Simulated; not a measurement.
# CH₃Si (doublet): wB97M-V, B2PLYP, PBE-QIDH, RPA-PBE over a scan of the distance Si1–C2, cc-pVTZ

Aim: run CH₃Si (doublet) with these functionals over a scan of the distance Si1–C2, and hold them against the top wave-function level at the same points.

The runs use an electronic-structure code, Gaussian basis; cc-pVTZ, all electrons in the functionals, frozen cores in the correlation of double hybrids and RPA.

To be run: wB97M-V, B2PLYP, PBE-QIDH, RPA-PBE, at 1.733 Å; 1.890 Å; 2.049 Å; 2.658 Å; 3.433 Å; 5.039 Å.

1 further run of the same task is left out (for a known fault of the program). Runs told in other sessions of the task aren't counted.

## Step 1: What is computed

The geometry derives from a PBE0/def2-TZVP stationary point (not a proven minimum). One bond is set to the value named and the two fragments are kept rigid.

5 atoms, charge 0, spin multiplicity 2.

Atoms are counted from 1 here; the program's logs count them from 0.

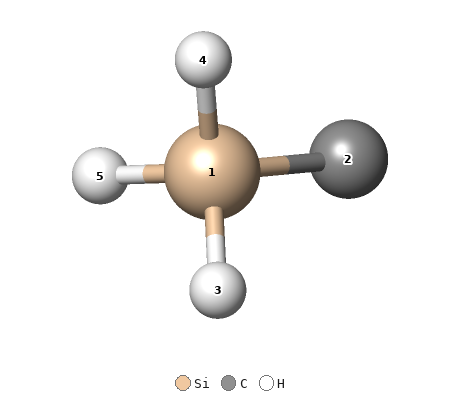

The structure; silicon light orange, carbon grey, hydrogen white; atoms are numbered from 1 in the order of the file.

No dispersion term is added; wB97M-V holds VV10 nonlocal correlation.

The geometry shown and the zero of energy belong to the point 1.890 Å. The yardstick, UCCSDT(Q), and other wave-function levels (R restricted, U unrestricted, valence and pair active spaces) come from earlier runs.

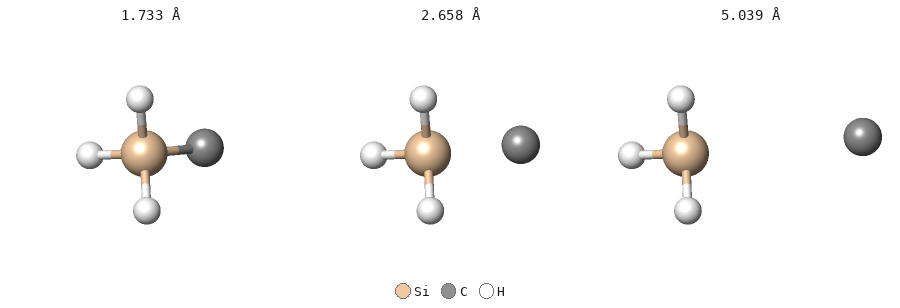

Three points of the scan; sticks are drawn by distance.

## Step 2: wB97M-V, 1.733 Å

in.yaml

```yaml
crystal:
  periodic: [false, false, false]
  atoms:
    - {symbol: Si, position_ang: [-0.002105, 0.000000, 0.449081]}
    - {symbol: C, position_ang: [0.022136, -0.000001, -1.283750]}
    - {symbol: H, position_ang: [0.631066, -1.216386, 1.026195]}
    - {symbol: H, position_ang: [0.631261, 1.216284, 1.026196]}
    - {symbol: H, position_ang: [-1.467440, 0.000117, 0.731588]}
basis:
  gaussian: {orbitals: cc-pVTZ}
magnetization: {spin_polarized: true, initial_magnetization: 1}
hamiltonian: {xc: {name: wB97M-V}}
output: {forces: true, orbitals: {seedname: orbitals}}
```

On the command line:

```console
dft run in.yaml --threads 2 --pin off --events-out ev --progress --plain --max-ram 15360MiB --backend cuda --devices 0, --max-vram 18GiB
```

Output:

```text
Functional definition: wB97M-V
  name "wB97M-V"
  cite "Mardirossian & Head-Gordon, J. Chem. Phys. 144, 214110 (2016) doi:10.1063/1.4952647"
  cite "Becke, J. Chem. Phys. 107, 8554 (1997) doi:10.1063/1.475007"
  cite "Vydrov & Van Voorhis, J. Chem. Phys. 133, 244103 (2010) doi:10.1063/1.3521275"
  # Of w^i u^j: cxij and so on, Table III.
  parameter omega = 0.3/bohr
  parameter cx = 0.15
  parameter cx01 = 1.007
  parameter cx10 = 0.259
  parameter css00 = 0.443
  parameter css04 = -1.437
  parameter css10 = -4.535
  parameter css20 = -3.390
  parameter css43 = 4.278
  parameter cos00 = 1.000
  parameter cos10 = 1.358
  parameter cos20 = 2.924
  parameter cos21 = -8.812
  parameter cos60 = -1.390
  parameter cos61 = 9.142
  parameter b = 6.0
  parameter c = 0.01
  gx(w, u) = 1 - cx + cx01*u + cx10*w
  gss(w, u) = css00 + css04*u^4 + css10*w + css20*w^2 + css43*w^4*u^3
  gos(w, u) = cos00 + cos10*w + (cos20 + cos21*u)*w^2 + (cos60 + cos61*u)*w^6
  exchange = spin_sum(e_x_unif_sr(omega)*gx(b97_w, b97_u_x)) + cx*exact_x_sr(omega) + exact_x_lr(omega)
  correlation = spin_sum(e_c_pw_mod_same_spin*gss(b97_w, b97_u_same))
      + integral(e_c_pw_mod_opposite_spin*gos(b97_w_opposite, b97_u_opposite)) + vv10(b, c)
628 factors; their error is unknown
154 factors; integrals over basis functions are off by at most 1.0e-5 eV
mean field evaluation 1: about -8955.6309 eV, gradient 9.4e0 eV
mean field evaluation 2: about -8956.1209 eV, gradient 5.3e0 eV
mean field evaluation 4: about -8956.3160 eV, gradient 2.9e-1 eV
mean field evaluation 8: about -8956.3303 eV, gradient 1.1e-1 eV
mean field evaluation 16: about -8956.3301 eV, gradient 9.0e-3 eV
mean field evaluation 32: about -8956.2816 eV, gradient 3.0e-1 eV
mean field -8956.33444040 eV, -329.1392198631 hartree, gradient 7.2e-7 eV, S^2 0.858370; 3 other end points of the search recorded, 0 dependent functions left out
the calculation of the forces begins
reference -8956.33447965 eV, -329.1392213054 hartree; 12, 11 occupied and 94, 95 virtual orbitals, 628 factors
Total energy: -8956.33447965 eV, -329.1392213054 hartree
Atom 0 at    -0.002105     0.000000     0.449081 Å, force     0.214202    -0.000019     4.042443 eV/Å
Atom 1 at     0.022136    -0.000001    -1.283750 Å, force    -0.154744     0.000014    -4.059628 eV/Å
Atom 2 at     0.631066    -1.216386     1.026195 Å, force    -0.043986     0.052793     0.083155 eV/Å
Atom 3 at     0.631261     1.216284     1.026196 Å, force    -0.043994    -0.052786     0.083155 eV/Å
Atom 4 at    -1.467440     0.000117     0.731588 Å, force     0.028521    -0.000002    -0.149125 eV/Å
Dipole moment:     0.005521    -0.000001     0.387686 e Å
```

Wall time 18 s (1 × H100 (card shared with other runs) with 2 threads of AMD EPYC 7R13, shared host); peak host memory 0.84 GiB.

From the report: ⟨S²⟩ of the determinant 0.858 (pure doublet: 0.75).

## Step 3: wB97M-V, 1.890 Å

in.yaml

```yaml
crystal:
  periodic: [false, false, false]
  atoms:
    - {symbol: Si, position_ang: [-0.002716, 0.000000, 0.492711]}
    - {symbol: C, position_ang: [0.023717, -0.000001, -1.396758]}
    - {symbol: H, position_ang: [0.630455, -1.216386, 1.069825]}
    - {symbol: H, position_ang: [0.630650, 1.216284, 1.069826]}
    - {symbol: H, position_ang: [-1.468051, 0.000117, 0.775218]}
basis:
  gaussian: {orbitals: cc-pVTZ}
magnetization: {spin_polarized: true, initial_magnetization: 1}
hamiltonian: {xc: {name: wB97M-V}}
output: {forces: true, orbitals: {seedname: orbitals}}
```

Same command.

Output:

```text
Functional definition: wB97M-V
  name "wB97M-V"
  cite "Mardirossian & Head-Gordon, J. Chem. Phys. 144, 214110 (2016) doi:10.1063/1.4952647"
  cite "Becke, J. Chem. Phys. 107, 8554 (1997) doi:10.1063/1.475007"
  cite "Vydrov & Van Voorhis, J. Chem. Phys. 133, 244103 (2010) doi:10.1063/1.3521275"
  # Of w^i u^j: cxij and so on, Table III.
  parameter omega = 0.3/bohr
  parameter cx = 0.15
  parameter cx01 = 1.007
  parameter cx10 = 0.259
  parameter css00 = 0.443
  parameter css04 = -1.437
  parameter css10 = -4.535
  parameter css20 = -3.390
  parameter css43 = 4.278
  parameter cos00 = 1.000
  parameter cos10 = 1.358
  parameter cos20 = 2.924
  parameter cos21 = -8.812
  parameter cos60 = -1.390
  parameter cos61 = 9.142
  parameter b = 6.0
  parameter c = 0.01
  gx(w, u) = 1 - cx + cx01*u + cx10*w
  gss(w, u) = css00 + css04*u^4 + css10*w + css20*w^2 + css43*w^4*u^3
  gos(w, u) = cos00 + cos10*w + (cos20 + cos21*u)*w^2 + (cos60 + cos61*u)*w^6
  exchange = spin_sum(e_x_unif_sr(omega)*gx(b97_w, b97_u_x)) + cx*exact_x_sr(omega) + exact_x_lr(omega)
  correlation = spin_sum(e_c_pw_mod_same_spin*gss(b97_w, b97_u_same))
      + integral(e_c_pw_mod_opposite_spin*gos(b97_w_opposite, b97_u_opposite)) + vv10(b, c)
628 factors; their error is unknown
154 factors; integrals over basis functions are off by at most 1.2e-5 eV
mean field evaluation 1: about -8956.2114 eV, gradient 6.9e0 eV
mean field evaluation 2: about -8956.5654 eV, gradient 2.7e0 eV
mean field evaluation 4: about -8956.6374 eV, gradient 2.4e-1 eV
mean field evaluation 8: about -8956.6512 eV, gradient 1.2e-2 eV
mean field evaluation 16: about -8956.6512 eV, gradient 4.3e-3 eV
mean field evaluation 32: about -8956.6513 eV, gradient 2.9e-7 eV
mean field -8956.65128092 eV, -329.1508635376 hartree, gradient 3.3e-7 eV, S^2 0.754655; 3 other end points of the search recorded, 0 dependent functions left out
the calculation of the forces begins
reference -8956.65132061 eV, -329.1508649961 hartree; 12, 11 occupied and 94, 95 virtual orbitals, 628 factors
Total energy: -8956.65132061 eV, -329.1508649961 hartree
Atom 0 at    -0.002716     0.000000     0.492711 Å, force     0.114126    -0.000009     0.480680 eV/Å
Atom 1 at     0.023717    -0.000001    -1.396758 Å, force    -0.090330     0.000007    -0.385120 eV/Å
Atom 2 at     0.630455    -1.216386     1.069825 Å, force    -0.060210     0.091212    -0.000328 eV/Å
Atom 3 at     0.630650     1.216284     1.069826 Å, force    -0.060225    -0.091202    -0.000328 eV/Å
Atom 4 at    -1.468051     0.000117     0.775218 Å, force     0.096638    -0.000008    -0.094904 eV/Å
Dipole moment:     0.019333    -0.000002     0.359125 e Å
```

Wall time 4 s (1 × H100 (card shared with other runs) with 2 threads of AMD EPYC 7R13, shared host); peak host memory 0.85 GiB.

From the report: ⟨S²⟩ of the determinant 0.755 (pure doublet: 0.75).

## Step 4: wB97M-V, 2.049 Å

in.yaml

```yaml
crystal:
  periodic: [false, false, false]
  atoms:
    - {symbol: Si, position_ang: [-0.003337, 0.000000, 0.537091]}
    - {symbol: C, position_ang: [0.025325, -0.000001, -1.511709]}
    - {symbol: H, position_ang: [0.629834, -1.216386, 1.114205]}
    - {symbol: H, position_ang: [0.630029, 1.216284, 1.114206]}
    - {symbol: H, position_ang: [-1.468672, 0.000117, 0.819598]}
basis:
  gaussian: {orbitals: cc-pVTZ}
magnetization: {spin_polarized: true, initial_magnetization: 1}
hamiltonian: {xc: {name: wB97M-V}}
output: {forces: true, orbitals: {seedname: orbitals}}
```

The command is unchanged.

Output:

```text
Functional definition: wB97M-V
  name "wB97M-V"
  cite "Mardirossian & Head-Gordon, J. Chem. Phys. 144, 214110 (2016) doi:10.1063/1.4952647"
  cite "Becke, J. Chem. Phys. 107, 8554 (1997) doi:10.1063/1.475007"
  cite "Vydrov & Van Voorhis, J. Chem. Phys. 133, 244103 (2010) doi:10.1063/1.3521275"
  # Of w^i u^j: cxij and so on, Table III.
  parameter omega = 0.3/bohr
  parameter cx = 0.15
  parameter cx01 = 1.007
  parameter cx10 = 0.259
  parameter css00 = 0.443
  parameter css04 = -1.437
  parameter css10 = -4.535
  parameter css20 = -3.390
  parameter css43 = 4.278
  parameter cos00 = 1.000
  parameter cos10 = 1.358
  parameter cos20 = 2.924
  parameter cos21 = -8.812
  parameter cos60 = -1.390
  parameter cos61 = 9.142
  parameter b = 6.0
  parameter c = 0.01
  gx(w, u) = 1 - cx + cx01*u + cx10*w
  gss(w, u) = css00 + css04*u^4 + css10*w + css20*w^2 + css43*w^4*u^3
  gos(w, u) = cos00 + cos10*w + (cos20 + cos21*u)*w^2 + (cos60 + cos61*u)*w^6
  exchange = spin_sum(e_x_unif_sr(omega)*gx(b97_w, b97_u_x)) + cx*exact_x_sr(omega) + exact_x_lr(omega)
  correlation = spin_sum(e_c_pw_mod_same_spin*gss(b97_w, b97_u_same))
      + integral(e_c_pw_mod_opposite_spin*gos(b97_w_opposite, b97_u_opposite)) + vv10(b, c)
628 factors; their error is unknown
154 factors; integrals over basis functions are off by at most 1.3e-5 eV
mean field evaluation 1: about -8956.1806 eV, gradient 6.0e0 eV
mean field evaluation 2: about -8956.4915 eV, gradient 1.4e0 eV
mean field evaluation 4: about -8956.5321 eV, gradient 2.3e-1 eV
mean field evaluation 8: about -8956.5451 eV, gradient 2.1e-2 eV
mean field evaluation 16: about -8956.5451 eV, gradient 2.0e-3 eV
mean field evaluation 32: about -8956.5451 eV, gradient 9.2e-6 eV
mean field -8956.54511740 eV, -329.1469621002 hartree, gradient 5.6e-7 eV, S^2 0.753484; 3 other end points of the search recorded, 0 dependent functions left out
the calculation of the forces begins
reference -8956.54515750 eV, -329.1469635739 hartree; 12, 11 occupied and 94, 95 virtual orbitals, 628 factors
Total energy: -8956.54515750 eV, -329.1469635739 hartree
Atom 0 at    -0.003337     0.000000     0.537091 Å, force    -0.000204     0.000001    -1.302918 eV/Å
Atom 1 at     0.025325    -0.000001    -1.511709 Å, force    -0.024460     0.000001     1.487505 eV/Å
Atom 2 at     0.629834    -1.216386     1.114205 Å, force    -0.064926     0.116235    -0.070117 eV/Å
Atom 3 at     0.630029     1.216284     1.114206 Å, force    -0.064945    -0.116225    -0.070117 eV/Å
Atom 4 at    -1.468672     0.000117     0.819598 Å, force     0.154535    -0.000012    -0.044352 eV/Å
Dipole moment:     0.024954    -0.000002     0.323839 e Å
```

It took 3.9 s on 1 × H100 (card shared with other runs) with 2 threads of AMD EPYC 7R13, shared host; peak host memory 0.85 GiB.

From the report: ⟨S²⟩ of the determinant 0.753 (pure doublet: 0.75).

From 1.890 Å: +2.4 kcal/mol.

## Step 5: wB97M-V, 2.658 Å

in.yaml

```yaml
crystal:
  periodic: [false, false, false]
  atoms:
    - {symbol: Si, position_ang: [-0.005709, 0.000000, 0.706706]}
    - {symbol: C, position_ang: [0.031471, -0.000002, -1.951034]}
    - {symbol: H, position_ang: [0.627462, -1.216386, 1.283820]}
    - {symbol: H, position_ang: [0.627657, 1.216284, 1.283821]}
    - {symbol: H, position_ang: [-1.471044, 0.000118, 0.989213]}
basis:
  gaussian: {orbitals: cc-pVTZ}
magnetization: {spin_polarized: true, initial_magnetization: 1}
hamiltonian: {xc: {name: wB97M-V}}
output: {forces: true, orbitals: {seedname: orbitals}}
```

Same command.

Output:

```text
Functional definition: wB97M-V
  name "wB97M-V"
  cite "Mardirossian & Head-Gordon, J. Chem. Phys. 144, 214110 (2016) doi:10.1063/1.4952647"
  cite "Becke, J. Chem. Phys. 107, 8554 (1997) doi:10.1063/1.475007"
  cite "Vydrov & Van Voorhis, J. Chem. Phys. 133, 244103 (2010) doi:10.1063/1.3521275"
  # Of w^i u^j: cxij and so on, Table III.
  parameter omega = 0.3/bohr
  parameter cx = 0.15
  parameter cx01 = 1.007
  parameter cx10 = 0.259
  parameter css00 = 0.443
  parameter css04 = -1.437
  parameter css10 = -4.535
  parameter css20 = -3.390
  parameter css43 = 4.278
  parameter cos00 = 1.000
  parameter cos10 = 1.358
  parameter cos20 = 2.924
  parameter cos21 = -8.812
  parameter cos60 = -1.390
  parameter cos61 = 9.142
  parameter b = 6.0
  parameter c = 0.01
  gx(w, u) = 1 - cx + cx01*u + cx10*w
  gss(w, u) = css00 + css04*u^4 + css10*w + css20*w^2 + css43*w^4*u^3
  gos(w, u) = cos00 + cos10*w + (cos20 + cos21*u)*w^2 + (cos60 + cos61*u)*w^6
  exchange = spin_sum(e_x_unif_sr(omega)*gx(b97_w, b97_u_x)) + cx*exact_x_sr(omega) + exact_x_lr(omega)
  correlation = spin_sum(e_c_pw_mod_same_spin*gss(b97_w, b97_u_same))
      + integral(e_c_pw_mod_opposite_spin*gos(b97_w_opposite, b97_u_opposite)) + vv10(b, c)
628 factors; their error is unknown
154 factors; integrals over basis functions are off by at most 1.6e-5 eV
mean field evaluation 1: about -8954.5404 eV, gradient 6.3e0 eV
mean field evaluation 2: about -8954.8838 eV, gradient 4.2e0 eV
mean field evaluation 4: about -8955.0189 eV, gradient 4.0e-1 eV
mean field evaluation 8: about -8955.0402 eV, gradient 1.0e-1 eV
mean field evaluation 16: about -8955.0482 eV, gradient 1.9e-3 eV
mean field evaluation 32: about -8955.0482 eV, gradient 1.2e-5 eV
mean field -8955.04820475 eV, -329.0919515749 hartree, gradient 4.5e-6 eV, S^2 0.811114; 5 other end points of the search recorded, 0 dependent functions left out
the calculation of the forces begins
reference -8955.04824600 eV, -329.0919530907 hartree; 12, 11 occupied and 94, 95 virtual orbitals, 628 factors
Total energy: -8955.04824600 eV, -329.0919530907 hartree
Atom 0 at    -0.005709     0.000000     0.706706 Å, force    -0.182865     0.000015    -2.140931 eV/Å
Atom 1 at     0.031471    -0.000002    -1.951034 Å, force     0.041484    -0.000004     2.553837 eV/Å
Atom 2 at     0.627462    -1.216386     1.283820 Å, force    -0.055452     0.129910    -0.191315 eV/Å
Atom 3 at     0.627657     1.216284     1.283821 Å, force    -0.055473    -0.129901    -0.191315 eV/Å
Atom 4 at    -1.471044     0.000118     0.989213 Å, force     0.252305    -0.000020    -0.030276 eV/Å
Dipole moment:     0.017457    -0.000001     0.214941 e Å
```

It took 3.4 s on 1 × H100 (card shared with other runs) with 2 threads of AMD EPYC 7R13, shared host; peak host memory 0.85 GiB.

From the report: ⟨S²⟩ of the determinant 0.811 (pure doublet: 0.75).

From 1.890 Å: +37.0 kcal/mol.

## Step 6: wB97M-V, 3.433 Å

in.yaml

```yaml
crystal:
  periodic: [false, false, false]
  atoms:
    - {symbol: Si, position_ang: [-0.008729, 0.000000, 0.922554]}
    - {symbol: C, position_ang: [0.039293, -0.000002, -2.510110]}
    - {symbol: H, position_ang: [0.624442, -1.216386, 1.499668]}
    - {symbol: H, position_ang: [0.624637, 1.216284, 1.499669]}
    - {symbol: H, position_ang: [-1.474064, 0.000118, 1.205061]}
basis:
  gaussian: {orbitals: cc-pVTZ}
magnetization: {spin_polarized: true, initial_magnetization: 1}
hamiltonian: {xc: {name: wB97M-V}}
output: {orbitals: {seedname: orbitals}}
```

Launched as before.

Output, cut to the lines that bear on the results:

```text
Functional definition: wB97M-V
  name "wB97M-V"
  cite "Mardirossian & Head-Gordon, J. Chem. Phys. 144, 214110 (2016) doi:10.1063/1.4952647"
  cite "Becke, J. Chem. Phys. 107, 8554 (1997) doi:10.1063/1.475007"
  cite "Vydrov & Van Voorhis, J. Chem. Phys. 133, 244103 (2010) doi:10.1063/1.3521275"
  # Of w^i u^j: cxij and so on, Table III.
[...]
  gx(w, u) = 1 - cx + cx01*u + cx10*w
[...]
      + integral(e_c_pw_mod_opposite_spin*gos(b97_w_opposite, b97_u_opposite)) + vv10(b, c)
628 factors; their error is unknown
154 factors; integrals over basis functions are off by at most 2.2e-5 eV
[...]
mean field -8953.99443761 eV, -329.0532263466 hartree, gradient 4.0e-6 eV, S^2 1.562369; 5 other end points of the search recorded, 0 dependent functions left out
reference -8953.99448127 eV, -329.0532279511 hartree; 12, 11 occupied and 94, 95 virtual orbitals, 628 factors
Total energy: -8953.99448127 eV, -329.0532279511 hartree
```

It took 5.5 s on 1 × H100 (card shared with other runs) with 2 threads of AMD EPYC 7R13, shared host; peak host memory 0.85 GiB.

From the report: ⟨S²⟩ of the determinant 1.562 (pure doublet: 0.75). The determinant of wB97M-V (⟨S²⟩ 1.56) is far from a pure spin state, so its energy mixes those of several spin states; that is harmless only where they are near-degenerate.

From 1.890 Å: +61.3 kcal/mol.

## Step 7: wB97M-V, 5.039 Å

in.yaml

```yaml
crystal:
  periodic: [false, false, false]
  atoms:
    - {symbol: Si, position_ang: [-0.014987, 0.000001, 1.369848]}
    - {symbol: C, position_ang: [0.055500, -0.000003, -3.668659]}
    - {symbol: H, position_ang: [0.618184, -1.216385, 1.946962]}
    - {symbol: H, position_ang: [0.618379, 1.216285, 1.946963]}
    - {symbol: H, position_ang: [-1.480322, 0.000118, 1.652355]}
basis:
  gaussian: {orbitals: cc-pVTZ}
magnetization: {spin_polarized: true, initial_magnetization: 1}
hamiltonian: {xc: {name: wB97M-V}}
output: {forces: true, orbitals: {seedname: orbitals}}
```

Launched as before.

Output:

```text
Functional definition: wB97M-V
  name "wB97M-V"
  cite "Mardirossian & Head-Gordon, J. Chem. Phys. 144, 214110 (2016) doi:10.1063/1.4952647"
  cite "Becke, J. Chem. Phys. 107, 8554 (1997) doi:10.1063/1.475007"
  cite "Vydrov & Van Voorhis, J. Chem. Phys. 133, 244103 (2010) doi:10.1063/1.3521275"
  # Of w^i u^j: cxij and so on, Table III.
  parameter omega = 0.3/bohr
  parameter cx = 0.15
  parameter cx01 = 1.007
  parameter cx10 = 0.259
  parameter css00 = 0.443
  parameter css04 = -1.437
  parameter css10 = -4.535
  parameter css20 = -3.390
  parameter css43 = 4.278
  parameter cos00 = 1.000
  parameter cos10 = 1.358
  parameter cos20 = 2.924
  parameter cos21 = -8.812
  parameter cos60 = -1.390
  parameter cos61 = 9.142
  parameter b = 6.0
  parameter c = 0.01
  gx(w, u) = 1 - cx + cx01*u + cx10*w
  gss(w, u) = css00 + css04*u^4 + css10*w + css20*w^2 + css43*w^4*u^3
  gos(w, u) = cos00 + cos10*w + (cos20 + cos21*u)*w^2 + (cos60 + cos61*u)*w^6
  exchange = spin_sum(e_x_unif_sr(omega)*gx(b97_w, b97_u_x)) + cx*exact_x_sr(omega) + exact_x_lr(omega)
  correlation = spin_sum(e_c_pw_mod_same_spin*gss(b97_w, b97_u_same))
      + integral(e_c_pw_mod_opposite_spin*gos(b97_w_opposite, b97_u_opposite)) + vv10(b, c)
628 factors; their error is unknown
154 factors; integrals over basis functions are off by at most 2.7e-5 eV
mean field evaluation 1: about -8945.0886 eV, gradient 1.5e1 eV
mean field evaluation 2: about -8776.0374 eV, gradient 1.1e2 eV
mean field evaluation 4: about -8944.8147 eV, gradient 2.2e1 eV
mean field evaluation 8: about -8953.7809 eV, gradient 2.4e-1 eV
mean field evaluation 16: about -8953.7814 eV, gradient 1.2e-4 eV
mean field evaluation 32: about -8953.7675 eV, gradient 1.9e-1 eV
mean field evaluation 64: about -8953.1171 eV, gradient 2.9e-2 eV
mean field evaluation 96: about -8953.1147 eV, gradient 4.5e-2 eV
mean field evaluation 128: about -8953.1093 eV, gradient 7.1e-3 eV
mean field -8953.78142569 eV, -329.0453983029 hartree, gradient 1.5e-10 eV, S^2 1.749567; 9 other end points of the search recorded, 0 dependent functions left out
the calculation of the forces begins
reference -8953.78147325 eV, -329.0454000508 hartree; 12, 11 occupied and 94, 95 virtual orbitals, 628 factors
Total energy: -8953.78147325 eV, -329.0454000508 hartree
Atom 0 at    -0.014987     0.000001     1.369848 Å, force    -0.092430     0.000007     0.251560 eV/Å
Atom 1 at     0.055500    -0.000003    -3.668659 Å, force    -0.000393     0.000000     0.018338 eV/Å
Atom 2 at     0.618184    -1.216385     1.946962 Å, force    -0.044800     0.071013    -0.094106 eV/Å
Atom 3 at     0.618379     1.216285     1.946963 Å, force    -0.044811    -0.071006    -0.094106 eV/Å
Atom 4 at    -1.480322     0.000118     1.652355 Å, force     0.182434    -0.000015    -0.081686 eV/Å
Dipole moment:     0.005787    -0.000000    -0.048121 e Å
```

Wall time 14 s (1 × H100 (card shared with other runs) with 2 threads of AMD EPYC 7R13, shared host); peak host memory 0.85 GiB.

From the report: ⟨S²⟩ of the determinant 1.750 (pure doublet: 0.75). The determinant of wB97M-V (⟨S²⟩ 1.75) is far from a pure spin state, so its energy mixes those of several spin states; that is harmless only where they are near-degenerate.

From 1.890 Å: +66.2 kcal/mol.

[end of part 1 of 3]
